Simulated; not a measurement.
**interstitial Cu in SiO2: molecular dynamics**

Purpose: to see whether the interstitial stays in its void or moves on. The start is relaxed first. Runs: 300 steps of 1.5 fs under a Langevin thermostat at 600 K; 200 steps of 1 fs at constant energy, with velocities drawn for 840 K. The host cell (P4_12_12) has 24 atoms, cell charge +1; the extra atom is the last.

All numbers below are computed with an electronic-structure code (DFT LDA, plane waves, PAW, scalar-relativistic, no spin polarisation).

## 1. The structure to begin with

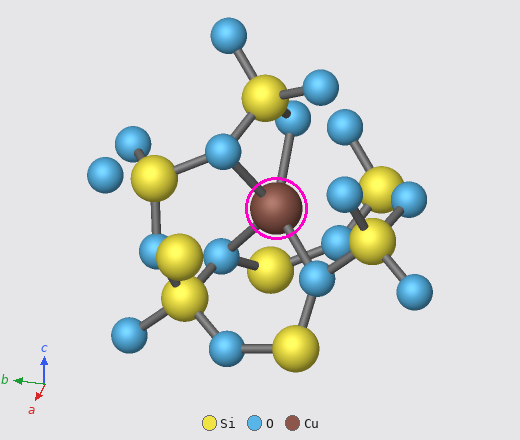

Start, viewed from a free direction; silicon yellow, oxygen blue, copper brown. Each atom of the cell is drawn once, at one copy chosen for all pictures, so bonds across the cell's faces may be missing. Ringed: Cu25.

Structure file:

```xyz
25
Lattice="-4.7460 -4.7460 0.0000 4.7460 -4.7460 0.0000 0.0000 0.0000 6.4450" Properties=species:S:1:pos:R:3 pbc="T T T"
Si    1.5363   -3.2097    0.0000
Si    0.8367   -0.8367    1.6113
Si   -1.5363   -6.2823    3.2225
Si    3.9093   -3.9093    4.8338
O     1.1096   -4.0123    1.2838
O    -3.1067   -6.0094    2.8951
O    -1.1096   -5.4797    4.5063
O     3.1067   -3.4826    6.1176
O    -1.2634   -7.8527    3.5499
O    -0.7337   -5.8556    1.9387
O     1.2634   -1.6393    0.3274
O     0.7337   -3.6364    5.1612
Si   -3.2097   -3.2097    0.0000
Si    0.8367   -5.5827    1.6113
Si   -1.5363   -1.5363    3.2225
Si   -0.8367   -3.9093    4.8338
O    -3.6364   -4.0123    1.2838
O     1.6393   -6.0094    2.8951
O     3.6364   -5.4797    4.5063
O    -1.6393   -3.4826    6.1176
O    -1.2634   -3.1067    3.5499
O    -0.7337   -1.1096    1.9387
O     1.2634   -6.3853    0.3274
O     0.7337   -8.3824    5.1612
Cu   -0.8052   -6.3223    6.3415
```

## 2. Preparing the start

The input, input.yaml:

```yaml
crystal:
  lattice:
    - [-4.746, -4.746, 0.0]
    - [4.746, -4.746, 0.0]
    - [0.0, 0.0, 6.445]
  atoms:
    - { symbol: Si, position: [0.1763, 0.5, 0.0] }
    - { symbol: Si, position: [0.0, 0.1763, 0.25] }
    - { symbol: Si, position: [0.8237, 0.5, 0.5] }
    - { symbol: Si, position: [0.0, 0.8237, 0.75] }
    - { symbol: O, position: [0.3058, 0.5396, 0.1992] }
    - { symbol: O, position: [0.9604, 0.3058, 0.4492] }
    - { symbol: O, position: [0.6942, 0.4604, 0.6992] }
    - { symbol: O, position: [0.0396, 0.6942, 0.9492] }
    - { symbol: O, position: [0.9604, 0.6942, 0.5508] }
    - { symbol: O, position: [0.6942, 0.5396, 0.3008] }
    - { symbol: O, position: [0.0396, 0.3058, 0.0508] }
    - { symbol: O, position: [0.3058, 0.4604, 0.8008] }
    - { symbol: Si, position: [0.6763, 0.0, 0.0] }
    - { symbol: Si, position: [0.5, 0.6763, 0.25] }
    - { symbol: Si, position: [0.3237, 0.0, 0.5] }
    - { symbol: Si, position: [0.5, 0.3237, 0.75] }
    - { symbol: O, position: [0.8058, 0.0396, 0.1992] }
    - { symbol: O, position: [0.4604, 0.8058, 0.4492] }
    - { symbol: O, position: [0.1942, 0.9604, 0.6992] }
    - { symbol: O, position: [0.5396, 0.1942, 0.9492] }
    - { symbol: O, position: [0.4604, 0.1942, 0.5508] }
    - { symbol: O, position: [0.1942, 0.0396, 0.3008] }
    - { symbol: O, position: [0.5396, 0.8058, 0.0508] }
    - { symbol: O, position: [0.8058, 0.9604, 0.8008] }
    - { symbol: Cu, position: [0.7508988, 0.5812346, 0.9839384] }
total_charge: 1
basis:
  ecutwfc: 420.0
kpoints:
  mp_grid: { grid: [1, 1, 2] }
hamiltonian:
  xc: lda
  pseudopotentials: { kind: paw, paw: { folder: soft_1 } }
scf:
  occupations: { method: fermi_dirac, width: 0.05 }
  lower_state_search: "off"
relax:
  f_tol: 0.08
  max_steps: 25
  adjacent_minimum: "off"
output:
  write_density: true
  write_potential: true
  elf: true
  volumetric_format: npy
```

Started as:

```console
$ dft run input.yaml --threads 1 --pin off --max-ram 3072MiB --backend cpu --events-out ev --progress --plain --runs-dir out
```

Log, shortened:

```text
Warning: <dir> the record states the generating functional pbe (its physics header spells it `PBE`), which answers neither for hamiltonian.xc's functional nor for the lda family's — results may be inconsistent (PPs are generated against a specific XC)
[...]
Warning: RAYON_NUM_THREADS=1 ignored (pool sized by the plan → 1); use --threads N
[...]
Pseudopotentials: kind: paw
Pseudopotential: Si, paw, valence charge 4, recommended cutoff 420 eV (normal), <dir>
Pseudopotential: O, paw, valence charge 6, recommended cutoff 420 eV (normal), <dir>
Pseudopotential: Cu, paw, valence charge 19, recommended cutoff 420 eV (normal), <dir>
Functional definition: SPW92
[...]
Crystal: 25 atoms, lattice volume = 290.341 Å³
Basis set: ecut = 420 eV, 5661 PW (Γ)
Bands: 98, of which v1, the nominal top of the filled ones, is band 73 counted from 1 (72 counted from 0)
[...]
k-points: 2
[...]
SCF iter   1: F=—  HF=-20362.865755 eV  |F-HF|=—  |Δ(HF+E_count)|=         —  Δρ=1.66e-1  dr2=6.65e1  ethr=3.10e-3  ⟨swp⟩=6.0  Hψ=858  notcnv=0  defer=20
[...]
relax step   1: F+E_penalty+E_count = -20340.48920147 eV  Δ(F+E_penalty+E_count) = +0.000e0 eV  max|allowed force component| = 2.554e0 eV/Å  Δτ_max = 0.0000 Å  (10 SCF iters, dr2 threshold 1.00e-4 eV, accepted)
[...]
relax step   2: F+E_penalty+E_count = -20340.95334319 eV  Δ(F+E_penalty+E_count) = -4.641e-1 eV  max|allowed force component| = 1.651e0 eV/Å  Δτ_max = 0.0281 Å  (6 SCF iters, dr2 threshold 1.00e-4 eV, accepted)
[...]
relax step   3: F+E_penalty+E_count = -20341.38969675 eV  Δ(F+E_penalty+E_count) = -4.364e-1 eV  max|allowed force component| = 2.568e-1 eV/Å  Δτ_max = 0.2000 Å  (7 SCF iters, dr2 threshold 1.00e-4 eV, accepted)
[...]
SCF iter   4: F=—  HF=-20341.440337 eV  |F-HF|=—  |Δ(HF+E_count)|=   5.59e-2  Δρ=1.08e-3  dr2=1.61e-3  ethr=1.28e-4  ⟨swp⟩=2.0  Hψ=390  notcnv=0  defer=32
```

## 3. The output, continued: start relaxed

The log, continued:

```text
SCF iter   5: F=—  HF=-20341.441739 eV  |F-HF|=—  |Δ(HF+E_count)|=   1.40e-3  Δρ=4.97e-4  dr2=5.45e-4  ethr=1.10e-6  ⟨swp⟩=2.0  Hψ=310  notcnv=0  defer=32
SCF iter   6: F=—  HF=-20341.441597 eV  |F-HF|=—  |Δ(HF+E_count)|=   1.42e-4  Δρ=9.15e-5  dr2=3.68e-5  ethr=3.73e-7  ⟨swp⟩=2.0  Hψ=294  notcnv=0  defer=32
SCF iter   7: F=—  HF=-20341.441459 eV  |F-HF|=—  |Δ(HF+E_count)|=   1.38e-4  Δρ=4.18e-5  dr2=2.77e-6  ethr=2.52e-8  ⟨swp⟩=2.0  Hψ=304  notcnv=0  defer=32
SCF iter   8: F=—  HF=-20341.441460 eV  |F-HF|=—  |Δ(HF+E_count)|=   1.23e-6  Δρ=2.02e-5  dr2=9.10e-7  ethr=1.90e-9  ⟨swp⟩=2.0  Hψ=308  notcnv=0  defer=32
SCF iter   9: F=—  HF=-20341.441461 eV  |F-HF|=—  |Δ(HF+E_count)|=   1.85e-7  Δρ=1.70e-5  dr2=5.40e-7  ethr=6.23e-10  ⟨swp⟩=2.0  Hψ=290  notcnv=0  defer=32
SCF iter  10: F=-20341.441461 eV  HF=-20341.441461 eV  |F-HF|=1.00e-8  |Δ(HF+E_count)|=   1.42e-7  Δρ=2.86e-6  dr2=1.30e-8  ethr=6.85e-11  ⟨swp⟩=8.0  Hψ=1371  notcnv=0
SCF 4 converged in 10 iterations: F = -20341.441461 eV  dr2 = 1.30e-8
relax step   4: F+E_penalty+E_count = -20341.44146051 eV  Δ(F+E_penalty+E_count) = -5.176e-2 eV  max|allowed force component| = 1.217e-1 eV/Å  Δτ_max = 0.2000 Å  (10 SCF iters, accepted)
SCF iter   1: F=—  HF=-20341.561345 eV  |F-HF|=—  |Δ(HF+E_count)|=         —  Δρ=1.05e-2  dr2=2.53e-1  ethr=2.26e-3  ⟨swp⟩=3.5  Hψ=411  notcnv=0  defer=32
preconditioner: auto → Resta (q_TF=auto, 2.433 Å⁻¹)  ε∞=3.5  [insulator: Δε(μ)=2.733 eV  Ē_g=16.153 eV  σ=0.050 eV  W_gap=1.00  n_scr=80 (ndim 8)  ℏωp=25.6 eV  f_vac=0.097  D(μ)=0.00/eV (n_scr^D=0)  ε∞_Penn≈3.5]
SCF iter   2: F=—  HF=-20341.479291 eV  |F-HF|=—  |Δ(HF+E_count)|=   8.21e-2  Δρ=5.63e-3  dr2=6.51e-2  ethr=1.74e-4  ⟨swp⟩=3.0  Hψ=390  notcnv=0  defer=32
SCF iter   3: F=—  HF=-20341.469903 eV  |F-HF|=—  |Δ(HF+E_count)|=   9.39e-3  Δρ=5.76e-3  dr2=5.55e-2  ethr=4.46e-5  ⟨swp⟩=2.0  Hψ=328  notcnv=0  defer=32
SCF iter   4: F=—  HF=-20341.454087 eV  |F-HF|=—  |Δ(HF+E_count)|=   1.58e-2  Δρ=5.90e-4  dr2=5.06e-4  ethr=3.80e-5  ⟨swp⟩=2.0  Hψ=388  notcnv=0  defer=32
SCF iter   5: F=—  HF=-20341.454388 eV  |F-HF|=—  |Δ(HF+E_count)|=   3.01e-4  Δρ=3.11e-4  dr2=1.90e-4  ethr=3.46e-7  ⟨swp⟩=2.0  Hψ=308  notcnv=0  defer=32
SCF iter   6: F=—  HF=-20341.454350 eV  |F-HF|=—  |Δ(HF+E_count)|=   3.80e-5  Δρ=5.05e-5  dr2=7.25e-6  ethr=1.30e-7  ⟨swp⟩=2.0  Hψ=270  notcnv=0  defer=32
SCF iter   7: F=—  HF=-20341.454224 eV  |F-HF|=—  |Δ(HF+E_count)|=   1.26e-4  Δρ=2.10e-5  dr2=9.89e-7  ethr=4.96e-9  ⟨swp⟩=2.0  Hψ=304  notcnv=0  defer=32
SCF iter   8: F=—  HF=-20341.454224 eV  |F-HF|=—  |Δ(HF+E_count)|=   1.59e-7  Δρ=1.18e-5  dr2=3.20e-7  ethr=6.77e-10  ⟨swp⟩=2.0  Hψ=304  notcnv=0  defer=32
SCF iter   9: F=-20341.454224 eV  HF=-20341.454224 eV  |F-HF|=7.64e-8  |Δ(HF+E_count)|=   3.14e-8  Δρ=7.19e-6  dr2=9.96e-8  ethr=6.85e-11  ⟨swp⟩=7.5  Hψ=1333  notcnv=0
SCF 5 converged in 9 iterations: F = -20341.454224 eV  dr2 = 9.96e-8
relax step   5: F+E_penalty+E_count = -20341.45422415 eV  Δ(F+E_penalty+E_count) = -1.276e-2 eV  max|allowed force component| = 3.869e-2 eV/Å  Δτ_max = 0.1043 Å  (9 SCF iters, accepted)
NSCF: frozen V_eff on 2 k-points
the band table was solved once a step of the walk had ended and its energy, with any forces and stress, was formed, with the checks that follow a solve (1077 applications of the Hamiltonian). They found nothing against the state; the energy, forces and stress were not computed again (output.eigenvalues in the input reference)
SCF converged after 9 iterations
Free energy (F): -20341.454224 eV
Harris-Foulkes:  -20341.454224 eV  (|F-HF|=7.64e-8)
Internal energy: -20341.454224 eV  (E = F + TS)
E sigma→0 (E₀):  -20341.454224 eV
Fermi energy:    7.350777 eV
--- Per-component energies (eV) ---
  E_band       = -975.842779
  E_kinetic    = 3350.914853
  E_local      = -14630.821489  (includes V_loc(G=0)·N_el)
  E_nonlocal   = 1969.158567
  E_hartree    = 5885.935185
  E_xc         = -1643.446680
  E_vxc        = -1922.772295  (∫ρ·V_xc dr)
  E_paw        = -8084.591448  (= ΣΔE_a)
  E_vpaw       = -1514.194283  (= ΣTr[D̂ρ^β])
  E_aug_tail   = 0.014713  (compensation charges beyond the density's cutoff)
  E_ewald      = -7191.292975
  E_core_change = 2.675051  (= ΣΔE_core)
  E_smearing   = -0.000000  (= −TS)
  E_closure    = -0.000000  (closes the sum)
  E_deformation_potential = 13.270492  (in the stress; not in F)
  Σ components = -20341.454224   (vs F -20341.454224, Δ=0.00e0)
--- Forces (eV/Å), atoms counted from 1 ---
  atom   1  Si    -0.01252212    -0.00476898     0.00389103
  atom   2  Si    -0.00903277    -0.00281987     0.00611465
  atom   3  Si    -0.01999157    -0.01827554     0.00233504
  atom   4  Si     0.00397265    -0.00743433    -0.00644728
  atom   5  O     -0.00330726     0.01036391    -0.01634394
  atom   6  O      0.00626346    -0.00568128    -0.00096313
  atom   7  O     -0.00021321     0.00097065    -0.02836141
  atom   8  O     -0.01249138     0.02750694     0.00950336
  atom   9  O     -0.01191083     0.00847963    -0.00139900
  atom  10  O      0.00111120     0.00095778     0.03336652
  atom  11  O      0.03092195    -0.01003675    -0.00843624
  atom  12  O      0.00861766     0.00008859     0.00880005
  atom  13  Si    -0.01013938    -0.00768008    -0.00846267
  atom  14  Si     0.03388184    -0.00824796    -0.01322186
  atom  15  Si    -0.00696651    -0.00754194     0.00253223
  atom  16  Si    -0.00432528     0.03868680     0.01357854
  atom  17  O      0.00068379     0.00069956     0.00061676
  atom  18  O      0.00058672     0.00365200     0.00180956
  atom  19  O     -0.00151822    -0.01539989    -0.01483271
  atom  20  O      0.01832193     0.01594562    -0.00860648
  atom  21  O      0.00959182    -0.00200761    -0.00023478
  atom  22  O     -0.00446490    -0.00106842     0.00927936
  atom  23  O      0.02222924     0.01241447     0.00769176
  atom  24  O     -0.00232328    -0.00302309     0.00087771
  atom  25  Cu    -0.03693947    -0.02576598     0.00693385
  max |Σ_I F_I| component: 3.61e-5 eV/Å
--- Band table (eV) ---
  k-point 0: bands = ["-103.6226", "-61.5385", "-61.5139", "-61.4475", "-16.1270", "-15.2271", "-15.1653", "-14.9604", "-14.8869", "-14.8424", "-14.7806", "-14.1440", "-13.9114", "-13.8063", "-13.7343", "-13.6778", "-13.6274", "-13.6008", "-13.5893", "-13.5020", "-5.7566", "-4.2045", "-4.0763", "-3.8081", "-3.7767", "-3.6818", "-3.6587", "-2.6015", "-2.4207", "-2.2654", "-1.8107", "-1.6042", "-1.4547", "-1.4205", "-1.2452", "-1.2086", "-1.0781", "-0.2210", "-0.0743", "-0.0297", "0.1084", "0.1712", "0.2432", "0.5563", "0.6123", "0.8054", "0.9087", "1.1637", "1.2074", "1.4097", "1.5518", "1.5797", "1.7736", "1.7990", "1.9929", "2.0058", "2.0514", "2.0633", "2.1395", "2.2455", "2.2513", "2.6315", "2.7474", "2.7486", "2.7889", "2.9088", "2.9370", "3.3518", "5.1704", "5.3885", "5.4269", "5.7597", "5.9279", "8.6543", "10.9890", "11.7467", "11.7798", "12.0411", "12.0954", "12.1726", "12.2668", "12.5300", "12.8606", "12.9703", "13.0758", "13.1019", "13.1347", "13.6572", "13.9171", "14.1975", "14.5742", "14.6702", "14.8037", "14.9750", "15.2182", "15.2834", "15.3821", "15.5957"]
  k-point 1: bands = ["-103.6226", "-61.5385", "-61.5139", "-61.4475", "-15.8579", "-15.7897", "-15.0416", "-15.0130", "-14.8627", "-14.8421", "-14.3958", "-14.1631", "-13.9050", "-13.8711", "-13.7709", "-13.7629", "-13.6175", "-13.6031", "-13.5635", "-13.5556", "-5.1184", "-5.0999", "-3.9672", "-3.9509", "-3.7959", "-3.7882", "-2.8090", "-2.7515", "-2.2794", "-2.1942", "-1.8476", "-1.8415", "-1.5420", "-1.4560", "-1.4366", "-1.3780", "-0.5304", "-0.5075", "-0.0197", "0.1537", "0.1811", "0.2883", "0.4148", "0.4567", "0.8705", "0.8846", "0.9540", "1.0441", "1.0681", "1.2377", "1.3364", "1.4850", "1.5958", "1.7987", "1.8197", "1.8315", "2.0357", "2.0389", "2.1048", "2.1268", "2.4145", "2.6218", "2.7210", "2.7921", "2.8763", "2.9614", "3.0240", "3.0346", "5.1753", "5.3171", "5.4202", "5.7571", "6.0421", "9.8965", "10.5870", "11.7335", "12.1944", "12.2591", "12.3212", "12.3387", "12.3862", "12.4913", "12.8325", "13.0639", "13.0943", "13.4348", "13.4968", "13.6794", "13.8947", "14.0366", "14.1549", "14.1813", "14.2470", "14.4921", "14.6049", "14.8958", "15.0276", "15.3044"]
--- Relaxed structure (5 steps of the walk, 5 accepted, 0 SCFs on fresh bases) ---
  F+E_penalty+E_count = -20341.45422415 eV   max|allowed force component| = 3.869e-2 eV/Å
  atoms:
    - { symbol: Si, position: [0.18071997985758897, 0.5029519776599933, -0.0008192949725789588] }
    - { symbol: Si, position: [0.0014686532631952715, 0.17310110399801215, 0.2503349120569537] }
    - { symbol: Si, position: [0.830704280500783, 0.503432178461647, 0.49880406595741306] }
    - { symbol: Si, position: [0.0008549273487402087, 0.8332542215036187, 0.7482815717668798] }
    - { symbol: O, position: [0.30787684696387324, 0.5390566505547119, 0.2064198009972227] }
    - { symbol: O, position: [0.9632119922544109, 0.31164248118702426, 0.4511223142406244] }
    - { symbol: O, position: [0.691646669524132, 0.46447529729895043, 0.704845794006669] }
    - { symbol: O, position: [0.03447823724937371, 0.6904390575914027, 0.9506613320627098] }
    - { symbol: O, position: [0.9622912824970887, 0.69581673122003, 0.5467906269511363] }
    - { symbol: O, position: [0.6913846989193949, 0.5418897624223172, 0.2928527773067713] }
    - { symbol: O, position: [0.035482510912059145, 0.3147893012487716, 0.047320682836941644] }
    - { symbol: O, position: [0.30876895766350376, 0.46790296567402534, 0.7923875693481476] }
    - { symbol: Si, position: [0.6726587015341388, 0.0034091396834022847, -0.00019251357001815833] }
    - { symbol: Si, position: [0.49332162085437087, 0.6820264956537346, 0.2544646743833003] }
    - { symbol: Si, position: [0.32562151069181705, 0.002889411588957558, 0.49980903777652796] }
    - { symbol: Si, position: [0.4938949458363783, 0.32435494193128933, 0.7445077762552427] }
    - { symbol: O, position: [0.807806165256288, 0.04104556325519343, 0.20199513735937896] }
    - { symbol: O, position: [0.46412619585182135, 0.8103875649139715, 0.46069637430164606] }
    - { symbol: O, position: [0.19147673068781873, 0.9703449032532059, 0.7046095616981284] }
    - { symbol: O, position: [0.5340293747442251, 0.19381001769288733, 0.9503343859094167] }
    - { symbol: O, position: [0.4643340399221135, 0.19520767879119455, 0.5388454001858214] }
    - { symbol: O, position: [0.19158542130506484, 0.035495378322216206, 0.2949802292788386] }
    - { symbol: O, position: [0.5337452848332083, 0.8130832905402718, 0.049038246502607755] }
    - { symbol: O, position: [0.807464878917814, 0.9653871972510717, 0.7973786189862517] }
    - { symbol: Cu, position: [0.7619448926107988, 0.5050412883021007, 0.9984693183739689] }
```

Wall time 26 s (1 thread of Arm Neoverse V1, shared host); peak memory 0.48 GiB.

Relaxation path:

```csv
step,energy from step 1 (eV/cell),largest force component (eV/Å)
1,0.0000,2.5543
2,-0.4641,1.6511
3,-0.9005,0.2568
4,-0.9523,0.1217
5,-0.9650,0.0387
```

Step 1 is the start.

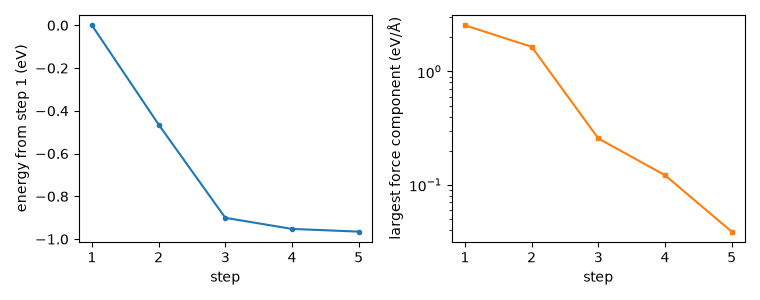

Energy and largest force along the relaxation.

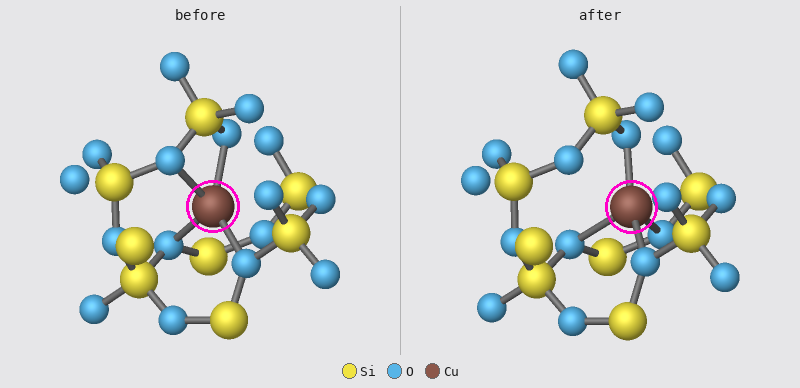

Before and after, at one scale. Each atom of the cell is drawn once, at one copy chosen for all pictures, so bonds across the cell's faces may be missing.

The atom that moved most is Cu25, by 0.53 Å.

(Part 1 of 3 ends here.)
